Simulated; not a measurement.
**Charge state −1 of Co_Al in Al2O3 (R-3c)**

Wanted: the geometry of Co_Al at charge −1 in Al2O3 (R-3c), and the states that it brings. We take a cell of 80 host atoms with 1 Al taken out and 1 Co put in.

Program: an electronic-structure code. Level of theory: plane-wave PAW DFT, PBEsol; relaxation and single points of a defect supercell at fixed charge in a uniform background. Results are calculated unless marked as measured.

In doubt: warnings of the run leave room for a lower electronic state, so energies may not be the lowest and differences between runs may mislead.

## 1. The starting structure

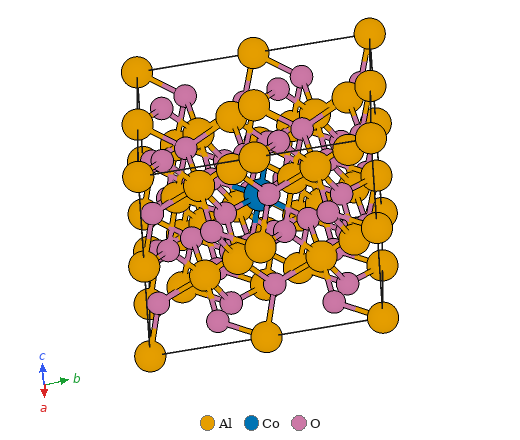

The starting structure, seen slightly off an axis (aluminium orange, cobalt blue, oxygen pink). Bonds to atoms that aren't drawn are left out. Some periodic images of atoms are drawn too.

The cell holds 80 atoms: 31 Al, 1 Co and 48 O. Its edges and angles: a = 10.278 Å, b = 10.278 Å, c = 10.278 Å, α = 55.3°, β = 55.3°, γ = 55.3°. It derives from Al2O3 (space group R-3c). Nearest the centre at fractional (0.426, 0.426, 0.426): Co2 at 0.00 Å, O49 at 1.86 Å, O20 at 1.86 Å, O26 at 1.86 Å, O47 at 1.97 Å, O25 at 1.97 Å, O18 at 1.97 Å, Al1 at 2.66 Å. The cell carries charge −1.

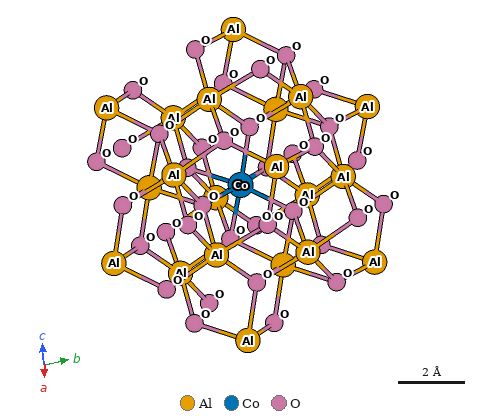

The atoms within 5 Å of the centre.

Known beforehand: the electronic dielectric constant, (3.29, 3.29, 3.26), and the static one, (9.66, 9.66, 11.75), from a response run on this crystal (DFPT, PBEsol) at that run's own cell.

The cell's shortest repeat is 9.5 Å.

The total moment is held at 1 μB.

## 2. Relaxing the atoms, PBEsol

Random displacements of about 0.05 Å break the site symmetry at the start, so that the relaxation can reach a distorted minimum if there is one. Forces are taken at one point at (¼, ¼, ¼). The cell holds 1 electron more than the neutral one, with a uniform background that keeps it neutral on the whole. The electron count is odd, so at least one spin is unpaired; this run locks the moment at 1 μB.

Input file qm1_M1.relax/input.yaml:

```yaml
crystal:
  lattice:
    - [4.77330533, 2.75586912, 8.67524507]
    - [-4.77330533, 2.75586912, 8.67524507]
    - [0.0, -5.51173823, 8.67524507]
  atoms:
    - { symbol: Al, position: [0.3239766, 0.3239766, 0.3239766] }
    - { symbol: Co, position: [0.4260234, 0.4260234, 0.4260234], spin: 1.0 }
    - { symbol: Al, position: [0.0739766, 0.0739766, 0.0739766] }
    - { symbol: Al, position: [0.1760234, 0.1760234, 0.1760234] }
    - { symbol: O, position: [0.22208415, 0.02791585, 0.375] }
    - { symbol: O, position: [0.47208415, 0.125, 0.27791585] }
    - { symbol: O, position: [0.02791585, 0.375, 0.22208415] }
    - { symbol: O, position: [0.375, 0.22208415, 0.02791585] }
    - { symbol: O, position: [0.125, 0.27791585, 0.47208415] }
    - { symbol: O, position: [0.27791585, 0.47208415, 0.125] }
    - { symbol: Al, position: [0.3239766, 0.3239766, 0.8239766] }
    - { symbol: Al, position: [0.4260234, 0.4260234, 0.9260234] }
    - { symbol: Al, position: [0.0739766, 0.0739766, 0.5739766] }
    - { symbol: Al, position: [0.1760234, 0.1760234, 0.6760234] }
    - { symbol: O, position: [0.22208415, 0.02791585, 0.875] }
    - { symbol: O, position: [0.47208415, 0.125, 0.77791585] }
    - { symbol: O, position: [0.02791585, 0.375, 0.72208415] }
    - { symbol: O, position: [0.375, 0.22208415, 0.52791585] }
    - { symbol: O, position: [0.125, 0.27791585, 0.97208415] }
    - { symbol: O, position: [0.27791585, 0.47208415, 0.625] }
    - { symbol: Al, position: [0.3239766, 0.8239766, 0.3239766] }
    - { symbol: Al, position: [0.4260234, 0.9260234, 0.4260234] }
    - { symbol: Al, position: [0.0739766, 0.5739766, 0.0739766] }
    - { symbol: Al, position: [0.1760234, 0.6760234, 0.1760234] }
    - { symbol: O, position: [0.22208415, 0.52791585, 0.375] }
    - { symbol: O, position: [0.47208415, 0.625, 0.27791585] }
    - { symbol: O, position: [0.02791585, 0.875, 0.22208415] }
    - { symbol: O, position: [0.375, 0.72208415, 0.02791585] }
    - { symbol: O, position: [0.125, 0.77791585, 0.47208415] }
    - { symbol: O, position: [0.27791585, 0.97208415, 0.125] }
    - { symbol: Al, position: [0.3239766, 0.8239766, 0.8239766] }
    - { symbol: Al, position: [0.4260234, 0.9260234, 0.9260234] }
    - { symbol: Al, position: [0.0739766, 0.5739766, 0.5739766] }
    - { symbol: Al, position: [0.1760234, 0.6760234, 0.6760234] }
    - { symbol: O, position: [0.22208415, 0.52791585, 0.875] }
    - { symbol: O, position: [0.47208415, 0.625, 0.77791585] }
    - { symbol: O, position: [0.02791585, 0.875, 0.72208415] }
    - { symbol: O, position: [0.375, 0.72208415, 0.52791585] }
    - { symbol: O, position: [0.125, 0.77791585, 0.97208415] }
    - { symbol: O, position: [0.27791585, 0.97208415, 0.625] }
    - { symbol: Al, position: [0.8239766, 0.3239766, 0.3239766] }
    - { symbol: Al, position: [0.9260234, 0.4260234, 0.4260234] }
    - { symbol: Al, position: [0.5739766, 0.0739766, 0.0739766] }
    - { symbol: Al, position: [0.6760234, 0.1760234, 0.1760234] }
    - { symbol: O, position: [0.72208415, 0.02791585, 0.375] }
    - { symbol: O, position: [0.97208415, 0.125, 0.27791585] }
    - { symbol: O, position: [0.52791585, 0.375, 0.22208415] }
    - { symbol: O, position: [0.875, 0.22208415, 0.02791585] }
    - { symbol: O, position: [0.625, 0.27791585, 0.47208415] }
    - { symbol: O, position: [0.77791585, 0.47208415, 0.125] }
    - { symbol: Al, position: [0.8239766, 0.3239766, 0.8239766] }
    - { symbol: Al, position: [0.9260234, 0.4260234, 0.9260234] }
    - { symbol: Al, position: [0.5739766, 0.0739766, 0.5739766] }
    - { symbol: Al, position: [0.6760234, 0.1760234, 0.6760234] }
    - { symbol: O, position: [0.72208415, 0.02791585, 0.875] }
    - { symbol: O, position: [0.97208415, 0.125, 0.77791585] }
    - { symbol: O, position: [0.52791585, 0.375, 0.72208415] }
    - { symbol: O, position: [0.875, 0.22208415, 0.52791585] }
    - { symbol: O, position: [0.625, 0.27791585, 0.97208415] }
    - { symbol: O, position: [0.77791585, 0.47208415, 0.625] }
    - { symbol: Al, position: [0.8239766, 0.8239766, 0.3239766] }
    - { symbol: Al, position: [0.9260234, 0.9260234, 0.4260234] }
    - { symbol: Al, position: [0.5739766, 0.5739766, 0.0739766] }
    - { symbol: Al, position: [0.6760234, 0.6760234, 0.1760234] }
    - { symbol: O, position: [0.72208415, 0.52791585, 0.375] }
    - { symbol: O, position: [0.97208415, 0.625, 0.27791585] }
    - { symbol: O, position: [0.52791585, 0.875, 0.22208415] }
    - { symbol: O, position: [0.875, 0.72208415, 0.02791585] }
    - { symbol: O, position: [0.625, 0.77791585, 0.47208415] }
    - { symbol: O, position: [0.77791585, 0.97208415, 0.125] }
    - { symbol: Al, position: [0.8239766, 0.8239766, 0.8239766] }
    - { symbol: Al, position: [0.9260234, 0.9260234, 0.9260234] }
    - { symbol: Al, position: [0.5739766, 0.5739766, 0.5739766] }
    - { symbol: Al, position: [0.6760234, 0.6760234, 0.6760234] }
    - { symbol: O, position: [0.72208415, 0.52791585, 0.875] }
    - { symbol: O, position: [0.97208415, 0.625, 0.77791585] }
    - { symbol: O, position: [0.52791585, 0.875, 0.72208415] }
    - { symbol: O, position: [0.875, 0.72208415, 0.52791585] }
    - { symbol: O, position: [0.625, 0.77791585, 0.97208415] }
    - { symbol: O, position: [0.77791585, 0.97208415, 0.625] }
  host:
    repeats: [2, 2, 2]
    atoms:
      - { symbol: Al, position: [0.6479532, 0.6479532, 0.6479532] }
      - { symbol: Al, position: [0.8520468, 0.8520468, 0.8520468] }
      # ... 8 more atoms of the perfect host
total_charge: -1
basis:
  ecutwfc: 420
  xc_grid: 2
hamiltonian:
  xc: pbesol
  pseudopotentials: { kind: paw, paw: { folder: soft_1 }, xc_functional: pbe }
kpoints:
  mp_grid: { grid: [1, 1, 1], shift: [0.25, 0.25, 0.25] }
magnetization:
  spin_polarized: true
  initial_magnetization: 1
  spin_locking: { lock_magnetization: hard }
scf:
  occupations: { method: fixed }
  max_iter: 100
output:
  forces: true
  charged_corrections:
    epsilon: [3.29, 3.29, 3.26]
    static_epsilon: [9.66, 9.66, 11.75]
    defect_position: [0.426023, 0.426023, 0.426023]
relax:
  f_tol: 0.02
  max_steps: 80
  random_displacement: { amplitude: 0.05, seed: 4286 }
checkpoint:
  write: "../qm1_M1.relax.run"
  compress: false
  write_wavefunctions: true
  write_every: 100000
```

Run with:

```bash
> dft run input.yaml --threads 4 --pin off --max-ram 15073MiB --backend cpu --events-out ev --progress --plain --runs-dir out
```

Numbers of over 12 decimals in the logs are rounded to 6 here.

What it wrote:

```text
[... repeated set-up lines and file paths are left out, and long positions are rounded to six places ...]
Engine: dft, aarch64-unknown-linux-gnu
Pseudopotentials: kind: paw
Pseudopotential: Al, paw, valence charge 3, recommended cutoff 420 eV (normal), soft_1/Al.paw
Pseudopotential: Co, paw, valence charge 17, recommended cutoff 420 eV (normal), soft_1/Co.paw
Pseudopotential: O, paw, valence charge 6, recommended cutoff 420 eV (normal), soft_1/O.paw
Functional definition: PBEsol
  exchange = pbesol_x
  correlation = pbesol_c
Crystal: 80 atoms, lattice volume = 684.717 Å³
Basis set: ecut = 420 eV, 13355 PW (Γ), exchange–correlation on 144×144×144 points (8 copies of the dense FFT grid, shifted against one another)
Bands: 280, of which v1, the nominal top of the filled ones, is band 200 counted from 1 (199 counted from 0)
Symmetry: 1 space group operations
k-points: 1
Non-local potential: Al, projectors of the file, l = 0: 2, l = 1: 2, l = 2: 1
Non-local potential: Co, projectors of the file, l = 0: 3, l = 1: 2, l = 2: 3, l = 3: 1
Non-local potential: O, projectors of the file, l = 0: 2, l = 1: 2, l = 2: 1
PAW form: soft (Blöchl's): semilocal exchange-correlation on the pseudo side does not see the compensation charge
PAW frozen core: Al, regenerated for the run's functional, and the local potential with it (the file was generated under x = pbe(κ = 0.804, μ = 0.219515), c = pbe(β = 0.066725))
PAW frozen core: Co, regenerated for the run's functional, and the local potential with it (the file was generated under x = pbe(κ = 0.804, μ = 0.219515), c = pbe(β = 0.066725))
PAW frozen core: O, regenerated for the run's functional, and the local potential with it (the file was generated under x = pbe(κ = 0.804, μ = 0.219515), c = pbe(β = 0.066725))
PAW one-centre angular grid: Al, 110 points (default); XC on 64 Gauss nodes
PAW one-centre angular grid: Co, 590 points (default); XC on 64 Gauss nodes
PAW one-centre angular grid: O, 110 points (default); XC on 64 Gauss nodes
Initial density: superposition of atomic densities (chi_scale 0.1, normalization cell, long waves kept (reshape's long-wave potential 0.51 eV rms))
Starting moments: Σ|m| = 1 μB on 1 of 80 sites
Initial wavefunctions: pseudopotential atomic-orbital guess
Functional: x = pbesol(κ = 0.804, μ = 0.123457), c = pbesol(β = 0.046)
SCF iter   1: F=—  HF=-48428.483472 eV  |F-HF|=—  |Δ(HF+E_count)|=         —  Δρ=1.09e-1 (↑8.24e-2 ↓1.09e-1)  dr2=2.84e2  dr2_m=1.81e0  M=1.000 μB ∫|m|=1.047 μB  β_m=0.30  ethr=3.10e-3  ⟨swp⟩=5.0  Hψ=1688  notcnv=0  defer=156
preconditioner: auto → Resta (q_TF=auto, 2.493 Å⁻¹)  ε∞=3.4  [insulator: Δε(μ)=0.046 eV  Ē_g=18.091 eV  n_scr=174 (ndim 8)  ℏωp=28.1 eV  f_vac=0.000  ε∞_Penn≈3.4]
spin=Collinear: Resta preconditioning applied to the charge; magnetization (m = ρ↑ − ρ↓) channel mixes plain (no charge-response kernel on spin).
SCF iter   2: F=—  HF=-48390.787640 eV  |F-HF|=—  |Δ(HF+E_count)|=    3.77e1  Δρ=5.81e-2 (↑5.81e-2 ↓4.26e-2)  dr2=4.95e1  dr2_m=7.27e-1  M=1.000 μB ∫|m|=1.046 μB  β_m=0.28  ethr=3.10e-3  ⟨swp⟩=4.0  Hψ=1398  notcnv=0  defer=156
SCF iter   3: F=—  HF=-48384.295696 eV  |F-HF|=—  |Δ(HF+E_count)|=    6.49e0  Δρ=2.74e-2 (↑2.74e-2 ↓2.35e-2)  dr2=1.80e1  dr2_m=2.95e-1  M=1.000 μB ∫|m|=1.094 μB  β_m=0.35  ethr=3.10e-3  ⟨swp⟩=4.0  Hψ=992  notcnv=0  defer=157
SCF iter   4: F=—  HF=-48380.890325 eV  |F-HF|=—  |Δ(HF+E_count)|=    3.41e0  Δρ=2.00e-2 (↑2.00e-2 ↓1.30e-2)  dr2=4.75e0  dr2_m=3.84e-1  M=1.000 μB ∫|m|=1.110 μB  β_m=0.37  ethr=3.10e-3  ⟨swp⟩=2.5  Hψ=735  notcnv=0  defer=157
SCF iter   5: F=—  HF=-48380.185994 eV  |F-HF|=—  |Δ(HF+E_count)|=   7.04e-1  Δρ=1.24e-2 (↑1.24e-2 ↓7.80e-3)  dr2=1.21e0  dr2_m=1.69e-1  M=1.000 μB ∫|m|=1.124 μB  β_m=0.37  ethr=1.19e-3  ⟨swp⟩=2.0  Hψ=587  notcnv=0  defer=157
SCF iter   6: F=—  HF=-48380.043489 eV  |F-HF|=—  |Δ(HF+E_count)|=   1.43e-1  Δρ=8.11e-3 (↑8.11e-3 ↓4.04e-3)  dr2=3.32e-1  dr2_m=8.61e-2  M=1.000 μB ∫|m|=1.126 μB  β_m=0.60  ethr=3.02e-4  ⟨swp⟩=2.5  Hψ=590  notcnv=0  defer=157
SCF iter   7: F=—  HF=-48380.050527 eV  |F-HF|=—  |Δ(HF+E_count)|=   7.04e-3  Δρ=1.30e-2 (↑1.30e-2 ↓1.90e-3)  dr2=4.17e-1  dr2_m=2.55e-1  M=1.000 μB ∫|m|=1.117 μB  β_m=0.47  ethr=8.32e-5  ⟨swp⟩=2.5  Hψ=811  notcnv=0  defer=157
SCF iter   8: F=—  HF=-48380.047819 eV  |F-HF|=—  |Δ(HF+E_count)|=   2.71e-3  Δρ=1.14e-2 (↑1.14e-2 ↓1.59e-3)  dr2=3.13e-1  dr2_m=1.95e-1  M=1.000 μB ∫|m|=1.098 μB  β_m=0.35  ethr=8.32e-5  ⟨swp⟩=1.5  Hψ=577  notcnv=0  defer=157
SCF iter   9: F=—  HF=-48380.033194 eV  |F-HF|=—  |Δ(HF+E_count)|=   1.46e-2  Δρ=5.58e-3 (↑5.58e-3 ↓8.16e-4)  dr2=7.68e-2  dr2_m=4.76e-2  M=1.000 μB ∫|m|=1.109 μB  β_m=0.32  ethr=7.83e-5  ⟨swp⟩=2.0  Hψ=414  notcnv=0  defer=155
SCF iter  10: F=—  HF=-48380.027949 eV  |F-HF|=—  |Δ(HF+E_count)|=   5.24e-3  Δρ=4.13e-3 (↑4.13e-3 ↓2.76e-4)  dr2=3.60e-2  dr2_m=2.69e-2  M=1.000 μB ∫|m|=1.102 μB  β_m=0.66  ethr=1.92e-5  ⟨swp⟩=2.5  Hψ=417  notcnv=0  defer=157
SCF iter  11: F=—  HF=-48380.026206 eV  |F-HF|=—  |Δ(HF+E_count)|=   1.74e-3  Δρ=8.48e-4 (↑8.48e-4 ↓1.23e-4)  dr2=1.68e-3  dr2_m=1.12e-3  M=1.000 μB ∫|m|=1.063 μB  β_m=0.81  ethr=9.03e-6  ⟨swp⟩=2.0  Hψ=781  notcnv=0  defer=157
[...]
relax step   1: F+E_penalty+E_count = -48380.02679492 eV  Δ(F+E_penalty+E_count) = +0.000e0 eV  max|allowed force component| = 3.334e0 eV/Å  Δτ_max = 0.0000 Å  (19 SCF iters, dr2 threshold 1.00e-5 eV, accepted)
[...]
relax step   2: F+E_penalty+E_count = -48381.85076849 eV  Δ(F+E_penalty+E_count) = -1.824e0 eV  max|allowed force component| = 1.649e0 eV/Å  Δτ_max = 0.0700 Å  (16 SCF iters, dr2 threshold 1.00e-4 eV, accepted)
relax step   3: F+E_penalty+E_count = -48381.92628278 eV  Δ(F+E_penalty+E_count) = -7.551e-2 eV  max|allowed force component| = 3.003e0 eV/Å  Δτ_max = 0.2000 Å  (8 SCF iters, dr2 threshold 1.00e-4 eV, accepted)
relax step   4: F+E_penalty+E_count = -48382.86591928 eV  Δ(F+E_penalty+E_count) = -9.396e-1 eV  max|allowed force component| = 3.781e-1 eV/Å  Δτ_max = 0.1524 Å  (7 SCF iters, dr2 threshold 1.00e-4 eV, accepted)
relax step   5: F+E_penalty+E_count = -48382.86132154 eV  Δ(F+E_penalty+E_count) = +4.598e-3 eV  max|allowed force component| = 1.805e-1 eV/Å  Δτ_max = 0.0843 Å  (21 SCF iters, dr2 threshold 8.93e-6 eV, rejected (line search))
relax step   6: F+E_penalty+E_count = -48382.89322717 eV  Δ(F+E_penalty+E_count) = -2.731e-2 eV  max|allowed force component| = 1.446e-1 eV/Å  Δτ_max = 0.0422 Å  (62 SCF iters, accepted)
relax step   7: F+E_penalty+E_count = -48382.65959373 eV  Δ(F+E_penalty+E_count) = +2.336e-1 eV  max|allowed force component| = 1.100e0 eV/Å  Δτ_max = 0.1000 Å  (27 SCF iters, rejected (line search))
[...]
relax step   8: F+E_penalty+E_count = -48382.89807907 eV  Δ(F+E_penalty+E_count) = -4.852e-3 eV  max|allowed force component| = 1.901e-2 eV/Å  Δτ_max = 0.0105 Å  (36 SCF iters, accepted)
NSCF: frozen V_eff on 1 k-points
the band table was solved once a step of the walk had ended and its energy, with any forces and stress, was formed, with the checks that follow a solve (2877 applications of the Hamiltonian). They found nothing against the state; [...]
SCF converged after 36 iterations
Magnetization: 1.0000 μB (200.0000 up, 199.0000 down)
Absolute magnetization: 1.1177 μB (∫|ρ↑−ρ↓|, with the PAW one-centre terms)
Spin contamination: 0.0043 ħ² per cell (⟨S²⟩ above its minimum at these occupations)
Per-site moments (μB) at R_I (Å): [(-0.000271384, 0.774457), (0.832534, 0.792762), (1.0978419899789178e-5, 0.766018), [... 77 left out ...]
Free energy (F): -48382.898079 eV
Harris-Foulkes:  -48382.898079 eV  (|F-HF|=2.63e-9)
Internal energy: -48382.898079 eV  (E = F + TS)
E sigma→0 (E₀):  -48382.898079 eV
Fermi energy:    11.323472 (↑ 11.323472, ↓ 11.011504) eV
--- Per-component energies (eV) ---
  E_band       = 120.143362
  E_kinetic    = 9374.023482
  E_local      = -20447.321967  (includes V_loc(G=0)·N_el)
  E_nonlocal   = 3267.967200
  E_hartree    = 8113.203618
  E_xc         = -4740.440472
  E_vxc        = -5511.359535  (∫ρ·V_xc dr)
  E_paw        = -23269.976343  (= ΣΔE_a)
  E_vpaw       = -2789.613775  (= ΣTr[D̂ρ^β])
  E_aug_tail   = 0.038084  (compensation charges beyond the density's cutoff)
  E_ewald      = -20682.867233
  E_core_change = 2.475550  (= ΣΔE_core)
  E_smearing   = -0.000000  (= −TS)
  E_closure    = -0.000000  (closes the sum)
  E_deformation_potential = -18.646951  (in the stress; not in F)
  Σ components = -48382.898079   (vs F -48382.898079, Δ=0.00e0)
--- Forces (eV/Å), atoms counted from 1 ---
  atom   1  Al    -0.00167004     0.00382827     0.00933255
  atom   2  Co    -0.00401261    -0.00248637    -0.01700312
  [... 15 atoms left out ...]
  atom  18  O     -0.00370499     0.00806542     0.01498138
  [... 1 atom left out ...]
  atom  20  O      0.00256618     0.00290086     0.00745002
  [... 4 atoms left out ...]
  atom  25  O      0.01140385     0.00448830     0.00575245
  atom  26  O     -0.00034614    -0.01722597     0.00721242
  [... 20 atoms left out ...]
  atom  47  O      0.00045890     0.00605705    -0.00565044
  [... 1 atom left out ...]
  atom  49  O      0.00102913     0.00340227     0.00366435
  [... 3 atoms left out ...]
  atom  53  Al    -0.00062154     0.00015118     0.00411354
  [... 9 atoms left out ...]
  atom  63  Al    -0.00391039    -0.00567599     0.00289947
  [... 17 atoms left out ...]
  max |Σ_I F_I| component: 6.07e-6 eV/Å
--- Charged-cell corrections in eV (Makov–Payne, q = -1.000 e, ε = [9.660, 9.660, 11.750]) ---
  F (periodic)     = -48382.898079  (uncorrected; the corrections below are reported, never added to it)
  E_corr1          = +0.228800  (monopole, q²α_M/2ε̄L, of the cell on which ε is isotropic)
  F Makov-Payne    = -48382.669279  (F + E_corr1; no measured alignment; for a localised charge, not one spread in a band: unchecked)
  no potential alignment in this run, which stands beside a crystal: run the host's input off dft write-host-input, and read the two finished runs by dft place-levels (neither reads a slab, a wire or a sheet, whose cell leaves a vacuum)
--- Band table (eV) ---
  k-point 0 ↑: bands = ["-83.6895", "-47.5088", "-47.0468", "-46.9206", [... 272 left out ...] "20.5763", "20.7364", "20.7632", "20.7931"]
  k-point 0 ↓: bands = ["-82.6190", "-47.0595", "-45.7748", "-45.4875", [... 272 left out ...] "20.5872", "20.7378", "20.7659", "20.7960"]
--- Relaxed structure (8 steps of the walk, 6 accepted, 0 SCFs on fresh bases) ---
  F+E_penalty+E_count = -48382.89807907 eV   max|allowed force component| = 1.901e-2 eV/Å
  atoms:
    - { symbol: Al, position: [0.328007, 0.323572, 0.325700] }
    - { symbol: Co, position: [0.423307, 0.424490, 0.424778] }
    [... 15 atoms left out ...]
    - { symbol: O, position: [0.373289, 0.211137, 0.530585] }
    [... 1 atom left out ...]
    - { symbol: O, position: [0.264436, 0.475500, 0.639533] }
    [... 4 atoms left out ...]
    - { symbol: O, position: [0.220522, 0.529082, 0.374882] }
    - { symbol: O, position: [0.475166, 0.636069, 0.266868] }
    [... 20 atoms left out ...]
    - { symbol: O, position: [0.531601, 0.372270, 0.209328] }
    [... 1 atom left out ...]
    - { symbol: O, position: [0.628250, 0.274110, 0.473502] }
    [... 3 atoms left out ...]
    - { symbol: Al, position: [0.570962, 0.079235, 0.571586] }
    [... 9 atoms left out ...]
    - { symbol: Al, position: [0.571126, 0.571090, 0.080180] }
    [... 17 atoms left out ...]
```

The job ended after 9.2 min (4 threads of Arm Neoverse V1, shared host; peak memory 2.4 GiB; 36 min of CPU time).

(Part 1 of 2 ends here.)

[Logs are printed without paths, hosts, clocks, repeated set-up lines and the standing remarks that a program may print on its own settings, such as how far it seeks lower states.]

[Hosts, paths, dates, database ids (printed as entryN), source tags and the programs' standing remarks are cut or masked in the printed files.]

[A defect's name tells the site on which it was built; relaxed atoms can leave that site.]

[For some hosts the program warned that the k-mesh of the response run may be too coarse for force constants and the static dielectric constant; such warnings are not shown here.]
